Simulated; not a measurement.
# SiC: interstitial Si, part 2 of 3

Aim: put interstitial Si into a supercell of SiC (F-43m host), relax it, and see where its spin, its levels and any extra charge sit.

DFT PBE, scalar-relativistic, plane waves, PAW. Earlier steps stand in the parts before.

**4. The neutral defect**

input.yaml

```yaml
crystal:
  lattice:
    - [0.0, 6.537, 6.537]
    - [6.537, 0.0, 6.537]
    - [6.537, 6.537, 0.0]
  atoms:
    - { symbol: Si, position: [-0.0053548264, -0.0003999201, 0.0003098173] }
    - { symbol: Si, position: [0.0014354581, -0.0058575264, 0.3262865347], spin: 0.2 }
    - { symbol: Si, position: [0.0014688977, -0.0057477481, 0.6725716263] }
    - { symbol: Si, position: [-0.0014230902, 0.333529657, -0.0040318988] }
    - { symbol: Si, position: [3.01762e-05, 0.3342150765, 0.3301363604] }
    - { symbol: Si, position: [-0.0013252839, 0.3334747208, 0.666587329] }
    - { symbol: Si, position: [-0.0032548147, 0.6637543409, 0.0013948908] }
    - { symbol: Si, position: [-0.0033006649, 0.6638662974, 0.3328159515] }
    - { symbol: Si, position: [-0.0021339198, 0.6649598944, 0.6658898231] }
    - { symbol: Si, position: [0.3336831042, 0.0009746108, -0.0218305364], spin: 0.2 }
    - { symbol: Si, position: [0.2998233137, -0.0332431358, 0.4774611626], spin: 0.2 }
    - { symbol: Si, position: [0.3336077112, 0.0007069592, 0.6817381347] }
    - { symbol: Si, position: [0.3325929514, 0.3357215366, -0.0057991183] }
    - { symbol: Si, position: [0.3325543591, 0.3356099735, 0.3322041913] }
    - { symbol: Si, position: [0.3336171578, 0.3396158116, 0.6606246898] }
    - { symbol: Si, position: [0.3325576618, 0.6617372361, 0.0003215789] }
    - { symbol: Si, position: [0.3270565212, 0.6686132781, 0.3264068141], spin: 0.2 }
    - { symbol: Si, position: [0.3270723176, 0.6688193502, 0.6725354214] }
    - { symbol: Si, position: [0.6686279807, -0.0003897894, -0.0057502495] }
    - { symbol: Si, position: [0.6686529793, -0.0003808144, 0.3321228334] }
    - { symbol: Si, position: [0.672285158, 0.0008293512, 0.6607168169] }
    - { symbol: Si, position: [0.6653264952, 0.3323299755, -0.0015590277] }
    - { symbol: Si, position: [0.6671024513, 0.3341811, 0.3293695509] }
    - { symbol: Si, position: [0.667069395, 0.3342886613, 0.6639116419] }
    - { symbol: Si, position: [0.6665655729, 0.6655990062, -0.0040354136] }
    - { symbol: Si, position: [0.6670622477, 0.6670961056, 0.3302508005] }
    - { symbol: Si, position: [0.6664379157, 0.6656584203, 0.6666088366] }
    - { symbol: C, position: [0.0803528475, 0.086018987, 0.0746967489] }
    - { symbol: C, position: [0.0824717702, 0.0819001036, 0.4149787983] }
    - { symbol: C, position: [0.0802789879, 0.0859581517, 0.75364465] }
    - { symbol: C, position: [0.0831545003, 0.413845653, 0.0818191591] }
    - { symbol: C, position: [0.0831202184, 0.4138107403, 0.4158333543] }
    - { symbol: C, position: [0.0843743665, 0.4167659387, 0.7468091192] }
    - { symbol: C, position: [0.0811740137, 0.7481613206, 0.0827587127] }
    - { symbol: C, position: [0.0778950156, 0.7449959989, 0.4176375669] }
    - { symbol: C, position: [0.0778491583, 0.7450991751, 0.7541092964] }
    - { symbol: C, position: [0.4243703938, 0.09142122, 0.0519720767] }
    - { symbol: C, position: [0.4243753656, 0.091382947, 0.4268108177] }
    - { symbol: C, position: [0.4238779335, 0.091144684, 0.7395560838] }
    - { symbol: C, position: [0.4151628797, 0.4125409265, 0.0835121461] }
    - { symbol: C, position: [0.4171667687, 0.4205073703, 0.4116713448] }
    - { symbol: C, position: [0.4170468053, 0.4206021204, 0.7452321479] }
    - { symbol: C, position: [0.418951596, 0.7474886079, 0.0747844538] }
    - { symbol: C, position: [0.4148964789, 0.7493523496, 0.4151229161] }
    - { symbol: C, position: [0.4189652342, 0.7473432651, 0.7537224155] }
    - { symbol: C, position: [0.7453916723, 0.0822072763, 0.0834925535] }
    - { symbol: C, position: [0.7532734862, 0.0842613405, 0.4117744782] }
    - { symbol: C, position: [0.7533714085, 0.0842432354, 0.7452324012] }
    - { symbol: C, position: [0.7494772899, 0.4165294047, 0.0801599311] }
    - { symbol: C, position: [0.7498369386, 0.4169209376, 0.4139067283] }
    - { symbol: C, position: [0.7495330377, 0.4165681436, 0.748407132] }
    - { symbol: C, position: [0.7468395371, 0.750136152, 0.0818501852] }
    - { symbol: C, position: [0.746737463, 0.7501886861, 0.4158848215] }
    - { symbol: C, position: [0.7495843395, 0.7515585844, 0.7467949151] }
    - { symbol: Si, position: [0.2997533876, 0.9664661991, 0.250391112], spin: 0.2 }
magnetization:
  spin_polarized: true
basis:
  ecutwfc: 420
  fft_grid_basis: typed
kpoints:
  mp_grid: { grid: [2, 2, 2] }
hamiltonian:
  xc: pbe
  pseudopotentials: { kind: paw }
scf:
  occupations: { method: gaussian, width: 0.05 }
output:
  forces: true
  stress: false
  eigenvalues: true
  bader: true
  write_density: true
  volumetric_format: npy
  populations: true
```

Run with:

```console
> dft run input.yaml --threads 4 --pin off --max-ram 10240MiB --backend cpu --events-out ev --progress --plain --runs-dir out
```

Standard output:

```text
Warning: RAYON_NUM_THREADS=4 ignored (pool sized by the plan → 4); use --threads N
[... 9 set-up lines as earlier in the session ...]
Crystal: 55 atoms, lattice volume = 558.683 Å³
Basis set: ecut = 420 eV, 10969 PW (Γ), exchange–correlation on 128×128×128 points (8 copies of the dense FFT grid, shifted against one another)
Bands: 166, of which v1, the nominal top of the filled ones, is band 110 counted from 1 (109 counted from 0)
[... 2 set-up lines as earlier in the session ...]
Magnetic group: BNS 1.1 (UNI 1), of the structure as read, at distance tolerance 8.2e-5 Å
k-points: 8
[... 6 set-up lines as earlier in the session ...]
Starting moments: Σ|m| = 1 μB on 5 of 55 sites
[... 2 set-up lines as earlier in the session ...]
SCF iter   1: F=—  HF=-24626.858235 eV  |F-HF|=—  |Δ(HF+E_count)|=         —  Δρ=7.58e-2 (↑7.56e-2 ↓7.58e-2)  dr2=1.56e2  dr2_m=2.09e-2  M=0.000 μB ∫|m|=0.183 μB  β_m=0.30  ethr=3.10e-3  ⟨swp⟩=6.0  Hψ=12075  notcnv=0  defer=334
preconditioner: auto → Resta (q_TF=auto, 2.336 Å⁻¹)  ε∞=4.3  [insulator: Δε(μ)=1.161 eV  Ē_g=12.842 eV  σ=0.050 eV  W_gap=1.00  n_scr=112 (ndim 8)  ℏωp=23.3 eV  f_vac=0.000  D(μ)=0.00/eV (n_scr^D=0)  ε∞_Penn≈4.3]
spin=Collinear: Resta preconditioning applied to the charge; magnetization (m = ρ↑ − ρ↓) channel mixes plain (no charge-response kernel on spin).
SCF iter   2: F=—  HF=-24593.315256 eV  |F-HF|=—  |Δ(HF+E_count)|=    3.35e1  Δρ=4.20e-2 (↑4.19e-2 ↓4.20e-2)  dr2=4.75e1  dr2_m=1.06e-2  M=0.000 μB ∫|m|=0.153 μB  β_m=0.30  ethr=3.10e-3  ⟨swp⟩=3.0  Hψ=4928  notcnv=0  defer=826
SCF iter   3: F=—  HF=-24579.826342 eV  |F-HF|=—  |Δ(HF+E_count)|=    1.35e1  Δρ=1.44e-2 (↑1.43e-2 ↓1.44e-2)  dr2=2.75e0  dr2_m=5.19e-3  M=0.000 μB ∫|m|=0.150 μB  β_m=0.30  ethr=3.10e-3  ⟨swp⟩=3.6  Hψ=3742  notcnv=0  defer=826
[... 5 lines left out ...]
spin-set hold released at iteration 7 (site moments contracting): the magnetisation degrees of freedom join the quasi-Newton model from the next iteration; the mixer history was flushed
[... 3 lines left out ...]
SCF iter  11: F=—  HF=-24579.489988 eV  |F-HF|=—  |Δ(HF+E_count)|=   1.05e-6  Δρ=2.80e-6 (↑2.51e-6 ↓2.80e-6)  dr2=2.06e-7  dr2_m=9.97e-9  M=-0.000 μB ∫|m|=0.000 μB  β_m=0.79  ethr=4.59e-10  ⟨swp⟩=2.0  Hψ=3598  notcnv=0  defer=818
SCF iter  12: F=—  HF=-24579.489988 eV  |F-HF|=—  |Δ(HF+E_count)|=   1.71e-8  Δρ=6.78e-7 (↑6.78e-7 ↓6.60e-7)  dr2=4.46e-9  dr2_m=1.46e-9  M=-0.000 μB ∫|m|=0.000 μB  β_m=0.85  ethr=4.55e-11  ⟨swp⟩=14.5  Hψ=16585  notcnv=0
SCF iter  13: F=-24579.489988 eV  HF=-24579.489988 eV  |F-HF|=2.33e-10  |Δ(HF+E_count)|=   3.81e-9  Δρ=2.24e-7 (↑2.04e-7 ↓2.24e-7)  dr2=5.26e-10  dr2_m=1.43e-10  M=-0.000 μB ∫|m|=0.000 μB  ethr=2.03e-12  ⟨swp⟩=3.1  Hψ=5662  notcnv=0
SCF 1 converged in 13 iterations: F = -24579.489988 eV  dr2 = 5.26e-10
WARN: the starting moments were not kept: the SCF closed with an absolute magnetisation of 3.2e-5 μB, where they sum to 1 μB in size (5 sites). That is at most 0.1 of that sum. Measured as dr2_m measures the in/out step, that magnetisation stands 4.0e-11 eV from none, at or under the dr2_threshold of 1.0e-7 eV: it is no larger than a step whose dr2_m would equal this threshold. The system may hold no moment; this SCF shows only that its start led to no more than that. To try another start: raise the starting moments (crystal.atoms[].spin, magnetization.per_species, magnetization.initial_magnetization, or on a non-collinear deck that types none of these the spinor_matrix: blocks that start its atoms; where the total moment is fixed, keep their sum and leave initial_magnetization as it is; typed ones take the place of any that the run laid by itself, positive ones on a crystal's lanthanoids without a Hubbard term where scf.initial_density.shell_occupations: [] is typed) or, if the notice of its spin-set hold's release reads "site moments contracting" or "site moments show no strong build", lengthen the hold (scf.mixing.spin_hold: { on: { confirm: 4 } }). Each may lead to a state that holds a moment. A second SCF, from the converged charge density, with the starting moments and any scf.initial_density.shell_occupations laid on it anew, would have followed, and was not run: the deck does not ask for one (magnetization.retry_lost_moments is false, the default). To let it run, set magnetization.retry_lost_moments: true and run the deck again, where that key's refused combinations let it; where memory then withholds it, that run's warning says so.
SCF converged after 13 iterations
Magnetization: -0.0000 μB (110.0000 up, 110.0000 down)
Absolute magnetization: 0.0000 μB (∫|ρ↑−ρ↓|, with the PAW one-centre terms)
Spin contamination: 0.0000 ħ² per cell (⟨S²⟩ above its minimum at these occupations)
Per-site moments (μB) at R_I (Å): [(3.760699957488209e-8, 0.7679919464006297), (-2.6745097843601945e-7, 0.7734724812932416), (8.781557519138957e-8, 0.7732519469724543), (4.842007561571635e-8, 0.7708305101966467), (6.77951274886424e-8, 0.7732600307957704), (-6.169747352789895e-8, 0.7708479566747705), (-3.255740066027594e-8, 0.7700055737448469), (3.391081344831213e-8, 0.7695749913632759), (3.439038308531786e-8, 0.7728934090055517), (-2.1596750865793245e-7, 0.7462813523840683), (9.033750505430253e-8, 0.7286753897396406), (-1.7742453588849556e-8, 0.7461363302024849), (7.98413447563698e-8, 0.764693744903224), (7.382051373364773e-8, 0.7644464145964972), (3.58628003298814e-8, 0.7740457704806671), (3.956180903363779e-8, 0.7682402171074291), (-2.6796110360532167e-7, 0.7732752351125163), (8.671821317201034e-8, 0.7736225113573942), (7.942476501476289e-8, 0.7645722418691824), (7.365943989345969e-8, 0.764601746045314), (3.579780655005988e-8, 0.7738550074991136), (-4.1752741971116376e-8, 0.7785430650930864), (4.6655657971878574e-8, 0.7759692351462609), (-5.231093916626774e-8, 0.7760595799635077), (4.988581137663223e-8, 0.7711438972013), (6.762902186371163e-8, 0.7735157900683529), (-6.08179478833719e-8, 0.770719485979792), (-5.195103097771771e-7, 0.7679919464006297), (-1.2681895327762247e-6, 0.7856434459172019), (1.1117497825732566e-7, 0.7684382701360251), (8.130261619909554e-8, 0.7732600307957704), (8.528542785582874e-8, 0.773468489601163), (8.16175405097544e-8, 0.7728934090055517), (6.054939102580885e-8, 0.7786242697156064), (-4.8771322720206734e-8, 0.7695749913632759), (2.418050878346814e-7, 0.7700055737448469), (-4.6063714647885435e-7, 0.7292054746915199), (-3.150510751326667e-7, 0.7286753897396406), (9.218668026265508e-8, 0.7461363302024849), (5.32215926174506e-8, 0.7746947302088445), (2.613474223942113e-8, 0.7732752351125163), (8.309614124005667e-8, 0.7736225113573942), (-5.277864419972179e-7, 0.7682814350513624), (-1.2622836618445434e-6, 0.7851821280664155), (1.1267689117204453e-7, 0.7682402171074291), (5.135994878604115e-8, 0.7744342010590421), (2.4326505990804337e-8, 0.7734724812932416), (8.166146266843415e-8, 0.7732519469724543), (6.603051143842463e-8, 0.7755309331388359), (1.2362102871551905e-7, 0.7784427523446668), (8.3034111774919e-8, 0.7755970494101121), (7.825540458294109e-8, 0.7735157900683529), (8.423633515592398e-8, 0.773523951195731), (8.017490280419092e-8, 0.773169973475351), (-1.1914592012123598e-8, 0.7292054746915199)]
Free energy (F): -24579.489988 eV
Harris-Foulkes:  -24579.489988 eV  (|F-HF|=2.33e-10)
Internal energy: -24579.489988 eV  (E = F + TS)
E sigma→0 (E₀):  -24579.489988 eV
Entropy (-TS):   -0.000000 eV (-0.000 meV/atom)
Fermi energy:    11.810228 eV
--- Per-component energies (eV) ---
  E_band       = 847.112712
  E_kinetic    = 3740.719392
  E_local      = -2801.285971  (includes V_loc(G=0)·N_el)
  E_nonlocal   = 1432.518300
  E_hartree    = 871.716219
  E_xc         = -2916.102137
  E_vxc        = -3016.000199  (∫ρ·V_xc dr)
  E_paw        = -17040.473338  (= ΣΔE_a)
  E_vpaw       = -252.271680  (= ΣTr[D̂ρ^β])
  E_aug_tail   = 0.000323  (compensation charges beyond the density's cutoff)
  E_ewald      = -7866.582775
  E_smearing   = -0.000000  (= −TS)
  E_closure    = 0.000000  (closes the sum)
  Σ components = -24579.489988   (vs F -24579.489988, Δ=0.00e0)
--- Forces (eV/Å), atoms counted from 1 ---
  atom   1  Si    -0.02585691    -0.01117775    -0.01185342
  atom   2  Si     0.01056396     0.00496728     0.01009852
  atom   3  Si    -0.00499132     0.00741001     0.00335534
  atom   4  Si     0.00310858     0.00079881     0.00426532
  atom   5  Si     0.00424005     0.00667826    -0.00388156
  atom   6  Si     0.00283475    -0.00986834    -0.00362985
  atom   7  Si     0.00179576    -0.00167169     0.02565516
  atom   8  Si    -0.01831763     0.00339241    -0.00759021
  atom   9  Si     0.01994603     0.00080570    -0.01693714
  atom  10  Si    -0.00845246     0.01501793    -0.01046035
  atom  11  Si     0.04917602     0.02505373    -0.03232370
  atom  12  Si    -0.01170036    -0.00665838    -0.01439183
  atom  13  Si    -0.00462358    -0.00432021     0.00355900
  atom  14  Si     0.00377553    -0.00179442     0.01408240
  atom  15  Si     0.00233125     0.01208287    -0.00010432
  atom  16  Si    -0.00144375    -0.00742817    -0.00559889
  atom  17  Si    -0.02951874    -0.01330795    -0.00881463
  atom  18  Si     0.01259143     0.01557812    -0.02099063
  atom  19  Si    -0.01713858    -0.01400876     0.00315797
  atom  20  Si     0.01363547    -0.00173963    -0.00684078
  atom  21  Si    -0.00169022     0.01236284     0.00166911
  atom  22  Si     0.01062394    -0.00269453    -0.00286763
  atom  23  Si     0.00693468     0.00119255     0.00210624
  atom  24  Si    -0.00708663     0.00132480    -0.01033094
  atom  25  Si     0.01173706    -0.01816958    -0.00544079
  atom  26  Si    -0.01665381     0.01071391     0.01056018
  atom  27  Si     0.00726263     0.00601448     0.00477090
  atom  28  C     -0.00664408    -0.01514406    -0.00309492
  atom  29  C      0.01899774    -0.00119697     0.00481280
  atom  30  C      0.01827590     0.01343118    -0.00104541
  atom  31  C     -0.00065701    -0.00803499    -0.00648953
  atom  32  C      0.01194917    -0.00026632    -0.00080571
  atom  33  C     -0.01624247    -0.00075310    -0.00698897
  atom  34  C      0.00026236    -0.01241808     0.00969013
  atom  35  C      0.00250841     0.00156566     0.01094771
  atom  36  C     -0.00746305     0.00605590     0.00973772
  atom  37  C      0.01009093     0.00555795     0.00275200
  atom  38  C     -0.00960768    -0.00624883     0.02394569
  atom  39  C      0.02184800     0.01654876    -0.00213443
  atom  40  C     -0.00653137     0.00111279    -0.00196651
  atom  41  C      0.00708473    -0.00391373    -0.00547568
  atom  42  C     -0.00461659     0.00216212     0.00706430
  atom  43  C     -0.02497568    -0.01526023     0.00142695
  atom  44  C      0.00196078     0.01004457     0.01996066
  atom  45  C      0.01098762     0.00508446    -0.00356035
  atom  46  C     -0.00041683     0.01042842     0.01154634
  atom  47  C     -0.01539113     0.00965121     0.01257690
  atom  48  C      0.00625645    -0.00519715     0.00259368
  atom  49  C     -0.00485547     0.00327598     0.00800228
  atom  50  C     -0.00050768     0.00133082    -0.00151766
  atom  51  C     -0.00141942     0.00073551     0.00356364
  atom  52  C      0.00521086     0.00114023    -0.00531655
  atom  53  C     -0.00348055     0.00164482    -0.00272001
  atom  54  C     -0.00734497    -0.00535269    -0.00505355
  atom  55  Si    -0.01836236    -0.04653820    -0.00366933
  max |Σ_I F_I| component: 5.63e-6 eV/Å
--- Band table (eV; the first three rows and the last of 16) ---
[... 4 lines left out ...]
--- Löwdin populations: 55 sites ---
  site symbol       q [e]    m [muB]
     0     Si      2.9414     0.0000
     1     Si      2.9615    -0.0000
     2     Si      2.9616     0.0000
     3     Si      2.9411     0.0000
     4     Si      2.9455     0.0000
     5     Si      2.9414    -0.0000
     6     Si      2.9452    -0.0000
     7     Si      2.9452     0.0000
     8     Si      2.9351     0.0000
     9     Si      2.9539    -0.0000
    10     Si      3.2839     0.0000
    11     Si      2.9534    -0.0000
    12     Si      2.9239     0.0000
    13     Si      2.9237     0.0000
    14     Si      2.9299     0.0000
    15     Si      2.9412     0.0000
    16     Si      2.9615    -0.0000
    17     Si      2.9621     0.0000
    18     Si      2.9237     0.0000
    19     Si      2.9236     0.0000
    20     Si      2.9296     0.0000
    21     Si      2.9386    -0.0000
    22     Si      2.9400     0.0000
    23     Si      2.9407    -0.0000
    24     Si      2.9413     0.0000
    25     Si      2.9454     0.0000
    26     Si      2.9412    -0.0000
    27      C      4.9691    -0.0000
    28      C      4.8998    -0.0000
    29      C      4.9691     0.0000
    30      C      4.9897     0.0000
    31      C      4.9894     0.0000
    32      C      4.9860     0.0000
    33      C      4.9888     0.0000
    34      C      4.9857     0.0000
    35      C      4.9854     0.0000
    36      C      4.9890    -0.0000
    37      C      4.9897    -0.0000
    38      C      5.0238     0.0000
    39      C      4.9807     0.0000
    40      C      4.9956     0.0000
    41      C      4.9953     0.0000
    42      C      4.9686    -0.0000
    43      C      4.9003    -0.0000
    44      C      4.9692     0.0000
    45      C      4.9809     0.0000
    46      C      4.9956     0.0000
    47      C      4.9952     0.0000
    48      C      4.9826     0.0000
    49      C      4.9716     0.0000
    50      C      4.9825     0.0000
    51      C      4.9897     0.0000
    52      C      4.9896     0.0000
    53      C      4.9858     0.0000
    54     Si      3.2837     0.0000
  spilling = 0.011327 (of n_electrons = 220.000000)
--- Bader charges: 55 sites ---
  site symbol  charge [e]  shift [e] shared [e]    m [muB]
     0     Si      2.7828     0.0154     2.7828     0.0000
     1     Si      2.7350     0.0154     2.7350     0.0000
     2     Si      2.7349     0.0154     2.7349     0.0000
     3     Si      2.7840     0.0152     2.7840     0.0000
     4     Si      2.7729     0.0154     2.7729     0.0000
     5     Si      2.7836     0.0152     2.7836     0.0000
     6     Si      2.7739     0.0152     2.7739     0.0000
     7     Si      2.7742     0.0152     2.7742     0.0000
     8     Si      2.7945     0.0163     2.7945     0.0000
     9     Si      2.7420     0.0160     2.7420     0.0000
    10     Si      1.7428     0.0314     1.6600     0.0000
    11     Si      2.7433     0.0160     2.7433     0.0000
    12     Si      2.7966     0.0162     2.7966     0.0000
    13     Si      2.7969     0.0162     2.7969     0.0000
    14     Si      2.7864     0.0160     2.7864     0.0000
    15     Si      2.7832     0.0154     2.7832     0.0000
    16     Si      2.7358     0.0154     2.7358     0.0000
    17     Si      2.7347     0.0154     2.7347     0.0000
    18     Si      2.7968     0.0162     2.7968     0.0000
    19     Si      2.7971     0.0162     2.7971     0.0000
    20     Si      2.7868     0.0160     2.7868     0.0000
    21     Si      2.7729     0.0150     2.7729     0.0000
    22     Si      2.7758     0.0149     2.7758     0.0000
    23     Si      2.7748     0.0149     2.7748     0.0000
    24     Si      2.7839     0.0152     2.7839     0.0000
    25     Si      2.7731     0.0154     2.7731     0.0000
    26     Si      2.7840     0.0152     2.7840     0.0000
    27      C     -2.7476     0.0161    -2.7476     0.0000
    28      C     -2.8761     0.0220    -2.8763     0.0000
    29      C     -2.7472     0.0161    -2.7472     0.0000
    30      C     -2.7885     0.0153    -2.7885     0.0000
    31      C     -2.7879     0.0153    -2.7879     0.0000
    32      C     -2.7929     0.0152    -2.7929     0.0000
    33      C     -2.7753     0.0149    -2.7753     0.0000
    34      C     -2.7766     0.0155    -2.7766     0.0000
    35      C     -2.7756     0.0155    -2.7756     0.0000
    36      C     -2.8557     0.0184    -2.8562     0.0000
    37      C     -2.8567     0.0184    -2.8580     0.0000
    38      C     -2.8567     0.0162    -2.8567     0.0000
    39      C     -2.7868     0.0157    -2.7868     0.0000
    40      C     -2.7812     0.0160    -2.7812     0.0000
    41      C     -2.7804     0.0160    -2.7804     0.0000
    42      C     -2.7459     0.0161    -2.7459     0.0000
    43      C     -2.8799     0.0221    -2.8801     0.0000
    44      C     -2.7471     0.0161    -2.7471     0.0000
    45      C     -2.7873     0.0157    -2.7873     0.0000
    46      C     -2.7814     0.0160    -2.7814     0.0000
    47      C     -2.7806     0.0160    -2.7806     0.0000
    48      C     -2.7865     0.0149    -2.7865     0.0000
    49      C     -2.7726     0.0150    -2.7726     0.0000
    50      C     -2.7863     0.0149    -2.7863     0.0000
    51      C     -2.7883     0.0153    -2.7883     0.0000
    52      C     -2.7882     0.0153    -2.7882     0.0000
    53      C     -2.7923     0.0152    -2.7923     0.0000
    54     Si      1.7433     0.0313     1.6636     0.0000
  maxima off the nuclei: 1, with 0.1648 electrons
  on the straight line to a nucleus their density falls by 5.6e-3 of itself; PAW files or a low cutoff
  can make one that falls by little (a run on other files and one at a higher cutoff tell): if they did, read the shared
  charge, to which what the maxima have on the atom's side is counted
  estimated error of the sums over rays = 6.1e-4 e
```

It took 4.5 min on 4 threads of Arm Neoverse V1, shared host; peak memory 2.9 GiB.

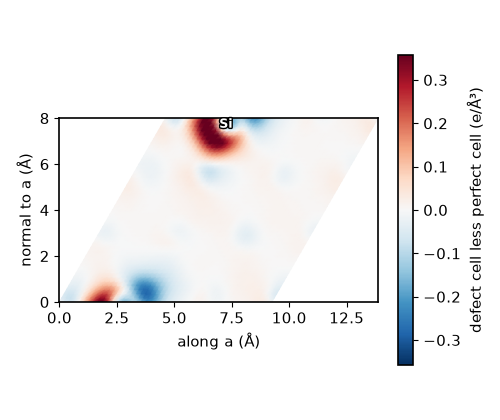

Density of the defect cell less that of the perfect one in a lattice plane of the grid's cell (edges 9.24 and 9.24 Å, at 0.250 of the third edge), which holds Si; moved atoms show as pairs of gain and loss.

[end of part 2 of 3]
